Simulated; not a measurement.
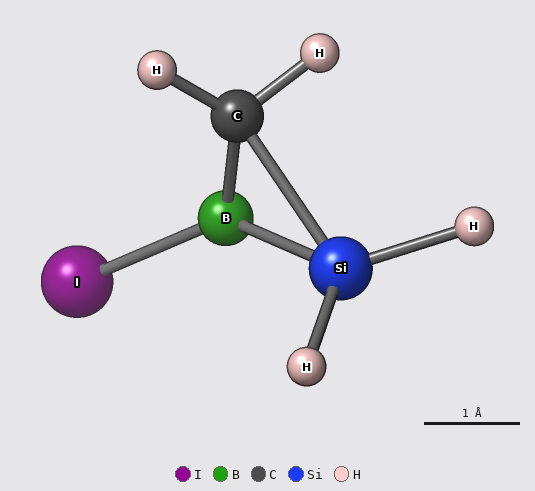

The structure as given in the input (ball-and-stick view, seen at a tilt). Bond lengths as drawn: B–C 1.51 Å, B–I 2.09 Å, B–Si 1.92 Å, C–H 1.09 Å, C–Si 1.97 Å and H–Si 1.48 Å.

## Run report: CH₄BISi, molecular dynamics (part 1 of 2)

CH₄BISi, SMILES IB1C[SiH2]1, computed with RKS revPBE/def2-SVP.

The geometry comes from this level: PBE0-D4/def2-TZVP.

Input:
```yaml
crystal:
  periodic: [false, false, false]
  atoms:
    - {symbol: I, position_ang: [-2.817670, 1.185223, -0.262540]}
    - {symbol: B, position_ang: [-0.856151, 0.470215, -0.413215]}
    - {symbol: C, position_ang: [0.427171, 0.776110, 0.314304]}
    - {symbol: Si, position_ang: [0.235623, -1.099865, -0.251060]}
    - {symbol: H, position_ang: [1.326381, 0.938587, -0.288391]}
    - {symbol: H, position_ang: [0.484581, 1.299253, 1.265853]}
    - {symbol: H, position_ang: [1.403055, -1.424698, -1.099775]}
    - {symbol: H, position_ang: [-0.110891, -2.202024, 0.679023]}
basis:
  gaussian: {orbitals: def2-SVP}
hamiltonian: {xc: {name: revPBE}}
md: {timestep: 1 fs, n_steps: 30, ensemble: nvt_nose_hoover, temperature: 700, initial_velocities: maxwell_boltzmann, seed: 904}
```

Launched with:
```bash
dft run in.yaml --threads 2 --pin off --events-out ev --progress --plain --max-ram 4352MiB
```

The program's output:
```
Functional definition: revPBE
  name "revPBE"
  cite "Zhang & Yang, Phys. Rev. Lett. 80, 890 (1998) doi:10.1103/PhysRevLett.80.890"
  cite "Perdew, Burke & Ernzerhof, Phys. Rev. Lett. 77, 3865 (1996) doi:10.1103/PhysRevLett.77.3865"
  parameter kappa = 1.245
  parameter beta = 0.06672455060314922
  exchange = pbe_x(kappa = kappa, mu = beta*pi^2/3)
  correlation = pbe_c(beta = beta)
1056 factors; their error is unknown
mean field evaluation 1: about -17738.9458 eV, gradient 6.5e1 eV
mean field evaluation 2: about -17691.5183 eV, gradient 1.3e2 eV
mean field evaluation 4: about -17750.8404 eV, gradient 9.0e0 eV
mean field evaluation 8: about -17751.2151 eV, gradient 5.6e-2 eV
mean field evaluation 16: about -17751.1659 eV, gradient 3.5e-5 eV
mean field -17751.16588066 eV, -652.3433139420 hartree, gradient 3.5e-5 eV, S^2 0.000000; 0 other end points of the search recorded, 0 dependent functions left out
the calculation of the forces begins
reference -17751.16592185 eV, -652.3433154555 hartree; 27, 27 occupied and 65, 65 virtual orbitals, 1056 factors
md step     0: t =     0.00 fs  T =   700.0 K  F+E_penalty+E_count = -17751.16588066 eV  E_kin = 0.542892 eV  conserved = -17750.62298867 eV  (27 SCF iters)
these checks for a lower state are left out or cut short: starts, cluster_reference, orbital_swaps, neighbouring_geometries, increment
1056 factors; their error is unknown
mean field -17751.12453895 eV, -652.3417946619 hartree, gradient 2.5e-5 eV, S^2 0.000000; 0 other end points of the search recorded, 0 dependent functions left out
the calculation of the forces begins
reference -17751.12458023 eV, -652.3417961789 hartree; 27, 27 occupied and 65, 65 virtual orbitals, 1056 factors
md step     1: t =     1.00 fs  T =   648.4 K  F+E_penalty+E_count = -17751.12453895 eV  E_kin = 0.502912 eV  conserved = -17750.62162807 eV  (29 SCF iters)
[... from here on the SCF iterations and repeated set-up lines of each step are left out, up to the last step ...]
md step     2: t =     2.00 fs  T =   549.2 K  F+E_penalty+E_count = -17751.04454446 eV  E_kin = 0.425937 eV  conserved = -17750.61861664 eV  (29 SCF iters)
md step     3: t =     3.00 fs  T =   456.8 K  F+E_penalty+E_count = -17750.97097906 eV  E_kin = 0.354290 eV  conserved = -17750.61672142 eV  (29 SCF iters)
md step     4: t =     4.00 fs  T =   406.7 K  F+E_penalty+E_count = -17750.93266925 eV  E_kin = 0.315382 eV  conserved = -17750.61736304 eV  (30 SCF iters)
md step     5: t =     5.00 fs  T =   389.4 K  F+E_penalty+E_count = -17750.92113639 eV  E_kin = 0.302008 eV  conserved = -17750.61926893 eV  (30 SCF iters)
md step     6: t =     6.00 fs  T =   370.5 K  F+E_penalty+E_count = -17750.90764530 eV  E_kin = 0.287368 eV  conserved = -17750.62050667 eV  (30 SCF iters)
md step     7: t =     7.00 fs  T =   325.2 K  F+E_penalty+E_count = -17750.87209004 eV  E_kin = 0.252237 eV  conserved = -17750.62018841 eV  (30 SCF iters)
md step     8: t =     8.00 fs  T =   258.6 K  F+E_penalty+E_count = -17750.81846804 eV  E_kin = 0.200534 eV  conserved = -17750.61838332 eV  (31 SCF iters)
md step     9: t =     9.00 fs  T =   203.5 K  F+E_penalty+E_count = -17750.77370239 eV  E_kin = 0.157832 eV  conserved = -17750.61643113 eV  (30 SCF iters)
md step    10: t =    10.00 fs  T =   194.4 K  F+E_penalty+E_count = -17750.76641855 eV  E_kin = 0.150806 eV  conserved = -17750.61629273 eV  (30 SCF iters)
md step    11: t =    11.00 fs  T =   235.0 K  F+E_penalty+E_count = -17750.79917642 eV  E_kin = 0.182231 eV  conserved = -17750.61777841 eV  (30 SCF iters)
md step    12: t =    12.00 fs  T =   299.6 K  F+E_penalty+E_count = -17750.85051824 eV  E_kin = 0.232388 eV  conserved = -17750.61918087 eV  (31 SCF iters)
md step    13: t =    13.00 fs  T =   360.8 K  F+E_penalty+E_count = -17750.89852341 eV  E_kin = 0.279850 eV  conserved = -17750.62002329 eV  (31 SCF iters)
md step    14: t =    14.00 fs  T =   401.0 K  F+E_penalty+E_count = -17750.92980845 eV  E_kin = 0.310981 eV  conserved = -17750.62055070 eV  (31 SCF iters)
md step    15: t =    15.00 fs  T =   411.1 K  F+E_penalty+E_count = -17750.93731368 eV  E_kin = 0.318857 eV  conserved = -17750.62060478 eV  (30 SCF iters)
md step    16: t =    16.00 fs  T =   393.3 K  F+E_penalty+E_count = -17750.92224598 eV  E_kin = 0.305022 eV  conserved = -17750.61982049 eV  (30 SCF iters)
md step    17: t =    17.00 fs  T =   365.1 K  F+E_penalty+E_count = -17750.89841433 eV  E_kin = 0.283119 eV  conserved = -17750.61834081 eV  (30 SCF iters)
md step    18: t =    18.00 fs  T =   354.9 K  F+E_penalty+E_count = -17750.88894862 eV  E_kin = 0.275266 eV  conserved = -17750.61718103 eV  (28 SCF iters)
md step    19: t =    19.00 fs  T =   384.3 K  F+E_penalty+E_count = -17750.91141932 eV  E_kin = 0.298076 eV  conserved = -17750.61733710 eV  (29 SCF iters)
md step    20: t =    20.00 fs  T =   450.1 K  F+E_penalty+E_count = -17750.96342025 eV  E_kin = 0.349112 eV  conserved = -17750.61889050 eV  (30 SCF iters)
md step    21: t =    21.00 fs  T =   522.2 K  F+E_penalty+E_count = -17751.02073879 eV  E_kin = 0.405020 eV  conserved = -17750.62101498 eV  (29 SCF iters)
md step    22: t =    22.00 fs  T =   560.0 K  F+E_penalty+E_count = -17751.05025545 eV  E_kin = 0.434300 eV  conserved = -17750.62206848 eV  (29 SCF iters)
md step    23: t =    23.00 fs  T =   540.9 K  F+E_penalty+E_count = -17751.03397059 eV  E_kin = 0.419530 eV  conserved = -17750.62140471 eV  (29 SCF iters)
md step    24: t =    24.00 fs  T =   474.4 K  F+E_penalty+E_count = -17750.97995561 eV  E_kin = 0.367963 eV  conserved = -17750.61976187 eV  (29 SCF iters)
md step    25: t =    25.00 fs  T =   392.0 K  F+E_penalty+E_count = -17750.91336783 eV  E_kin = 0.303993 eV  conserved = -17750.61785385 eV  (29 SCF iters)
md step    26: t =    26.00 fs  T =   331.1 K  F+E_penalty+E_count = -17750.86419766 eV  E_kin = 0.256784 eV  conserved = -17750.61651117 eV  (30 SCF iters)
md step    27: t =    27.00 fs  T =   317.4 K  F+E_penalty+E_count = -17750.85316561 eV  E_kin = 0.246192 eV  conserved = -17750.61665402 eV  (30 SCF iters)
md step    28: t =    28.00 fs  T =   347.7 K  F+E_penalty+E_count = -17750.87780865 eV  E_kin = 0.269699 eV  conserved = -17750.61841702 eV  (29 SCF iters)
md step    29: t =    29.00 fs  T =   389.0 K  F+E_penalty+E_count = -17750.91131847 eV  E_kin = 0.301714 eV  conserved = -17750.62063695 eV  (30 SCF iters)
these checks for a lower state are left out or cut short: starts, cluster_reference, orbital_swaps, neighbouring_geometries, increment
1056 factors; their error is unknown
mean field -17750.92095279 eV, -652.3343130088 hartree, gradient 2.5e-5 eV, S^2 0.000000; 0 other end points of the search recorded, 0 dependent functions left out
the calculation of the forces begins
reference -17750.92099472 eV, -652.3343145494 hartree; 27, 27 occupied and 65, 65 virtual orbitals, 1056 factors
1056 factors; their error is unknown
mean field evaluation 256: about -17750.9693 eV, gradient 3.4e-1 eV
mean field -17750.92095279 eV, -652.3343130088 hartree, gradient 2.5e-5 eV, S^2 0.000000; 1 other end points of the search recorded, 0 dependent functions left out
the calculation of the forces begins
reference -17750.92099472 eV, -652.3343145494 hartree; 27, 27 occupied and 65, 65 virtual orbitals, 1056 factors
md step    30: t =    30.00 fs  T =   401.3 K  F+E_penalty+E_count = -17750.92095279 eV  E_kin = 0.311223 eV  conserved = -17750.62157032 eV  (29 SCF iters)
```

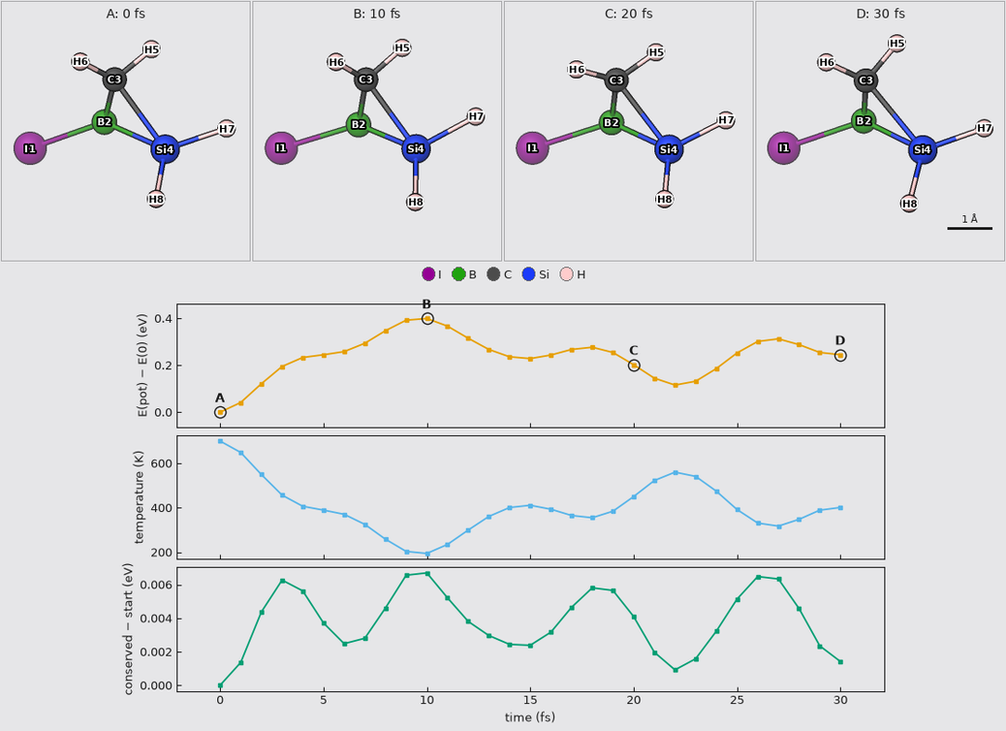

Frames of the molecular dynamics (ball-and-stick, seen at a tilt) above the curves, on which the letters mark them. The trajectory kept here has 31 frames over 30 fs. The temperature starts at 700 K, ranges from 194 to 700 K and averages 415 K over the second half. The potential energy ends 0.245 eV above its first value. The conserved quantity stays within 0.0067 eV. After an unweighted best fit of the last frame on the first, the root-mean-square displacement is 0.16 Å.

```
Total energy: -17750.92099472 eV, -652.3343145494 hartree
Atom 0 at    -2.826389     1.196538    -0.253946 Å, force     0.280973    -0.238691    -0.277117 eV/Å
Atom 1 at    -0.804602     0.460994    -0.542820 Å, force    -1.345373    -0.881846    -0.615500 eV/Å
Atom 2 at     0.333280     0.810672     0.305391 Å, force     2.245973     0.574273     0.184749 eV/Å
Atom 3 at     0.302454    -1.168606    -0.244859 Å, force    -1.141586     0.702708     0.079019 eV/Å
Atom 4 at     1.373197     1.083381    -0.005763 Å, force    -0.186169    -0.503079    -0.478405 eV/Å
Atom 5 at     0.210249     1.470961     1.154660 Å, force    -0.364874     0.142957     1.145426 eV/Å
Atom 6 at     1.524840    -1.500489    -1.029306 Å, force     0.235393     0.039903     0.111843 eV/Å
Atom 7 at    -0.203552    -2.264906     0.678574 Å, force     0.275663     0.163775    -0.150015 eV/Å
Dipole moment:     0.405173    -0.090071     0.097894 e Å
```

Trajectory as extended XYZ (Å, eV, eV/Å), 25 of the 31 frames kept, from step=0 to step=30:
```
8
Properties=species:S:1:pos:R:3:forces:R:3 step=0 time_fs=0.0 energy=-17751.16588 temperature=700.0
I    -2.8177    1.1852   -0.2625   -0.4552   0.1548   0.0170
B    -0.8562    0.4702   -0.4132   -0.2805   0.0888  -0.3121
C     0.4272    0.7761    0.3143    0.0297   0.0808   0.0908
Si    0.2356   -1.0999   -0.2511   -0.0574  -0.4012  -0.1442
H     1.3264    0.9386   -0.2884    0.4541   0.1307  -0.2771
H     0.4846    1.2993    1.2659    0.0719   0.3177   0.5768
H     1.4031   -1.4247   -1.0998    0.3006  -0.0997  -0.1882
H    -0.1109   -2.2020    0.6790   -0.0632  -0.2720   0.2369
8
Properties=species:S:1:pos:R:3:forces:R:3 step=1 time_fs=1.0 energy=-17751.12454 temperature=648.4
I    -2.8176    1.1856   -0.2622   -0.4852   0.1506   0.0069
B    -0.8618    0.4624   -0.4245   -0.0575   0.2592  -0.1242
C     0.4254    0.7728    0.3116   -0.0066   0.4391   0.7218
Si    0.2348   -1.0986   -0.2494   -0.0567   0.0765  -0.3801
H     1.3400    0.9470   -0.2581    0.4928   0.0441  -0.4709
H     0.5255    1.2977    1.2821   -0.2080   0.0005   0.0220
H     1.4124   -1.3991   -1.0575    0.5887  -0.1891  -0.4638
H    -0.0830   -2.1890    0.6490   -0.2675  -0.7809   0.6883
8
Properties=species:S:1:pos:R:3:forces:R:3 step=2 time_fs=2.0 energy=-17751.04454 temperature=549.2
I    -2.8175    1.1859   -0.2618   -0.5141   0.1466  -0.0032
B    -0.8674    0.4547   -0.4360    0.1614   0.4166   0.0545
C     0.4235    0.7698    0.3095    0.1910   0.7825   1.1570
Si    0.2339   -1.0973   -0.2478    0.0036   0.4288  -0.6098
H     1.3583    0.9559   -0.2323    0.3116  -0.0734  -0.5187
H     0.5644    1.2962    1.2985   -0.4977  -0.2669  -0.4736
H     1.4273   -1.3753   -1.0196    0.7662  -0.2439  -0.6439
H    -0.0576   -2.1835    0.6256   -0.4221  -1.1902   1.0378
8
Properties=species:S:1:pos:R:3:forces:R:3 step=4 time_fs=4.0 energy=-17750.93267 temperature=406.7
I    -2.8175    1.1866   -0.2610   -0.5593   0.1363  -0.0228
B    -0.8782    0.4407   -0.4586    0.5659   0.6864   0.3795
C     0.4206    0.7659    0.3082    0.8506   1.1404   1.2082
Si    0.2322   -1.0942   -0.2454    0.3974   0.2001  -0.7194
H     1.4006    0.9703   -0.1952   -0.4065  -0.3389  -0.3896
H     0.6254    1.2840    1.3148   -0.9484  -0.4351  -0.8488
H     1.4792   -1.3349   -0.9628    0.5620  -0.2404  -0.6185
H    -0.0196   -2.2081    0.6097   -0.4617  -1.1487   1.0114
8
Properties=species:S:1:pos:R:3:forces:R:3 step=5 time_fs=5.0 energy=-17750.92114 temperature=389.4
I    -2.8175    1.1870   -0.2606   -0.5715   0.1288  -0.0321
B    -0.8829    0.4346   -0.4694    0.7449   0.7977   0.5269
C     0.4201    0.7653    0.3090    1.0232   1.0882   0.8995
Si    0.2316   -1.0925   -0.2445    0.7095  -0.3488  -0.5672
H     1.4177    0.9732   -0.1826   -0.6966  -0.4331  -0.3388
H     0.6433    1.2717    1.3111   -1.0581  -0.3268  -0.6843
H     1.5142   -1.3182   -0.9436    0.2243  -0.2083  -0.4677
H    -0.0074   -2.2377    0.6169   -0.3757  -0.6978   0.6637
8
Properties=species:S:1:pos:R:3:forces:R:3 step=6 time_fs=6.0 energy=-17750.90764 temperature=370.5
I    -2.8176    1.1874   -0.2603   -0.5748   0.1191  -0.0411
B    -0.8869    0.4291   -0.4798    0.9047   0.8919   0.6641
C     0.4204    0.7656    0.3106    0.9736   0.8710   0.4135
Si    0.2311   -1.0909   -0.2439    1.0408  -0.9765  -0.3582
H     1.4282    0.9720   -0.1732   -0.8340  -0.4770  -0.3343
H     0.6510    1.2563    1.3009   -1.0744  -0.1047  -0.2958
H     1.5513   -1.3035   -0.9289   -0.1624  -0.1776  -0.2959
H     0.0013   -2.2741    0.6306   -0.2734  -0.1461   0.2478
```

The run behind this (8 atoms in its input) took 47 s on 2 threads of Arm Neoverse V1. The host was shared with other jobs. The program was a development build.
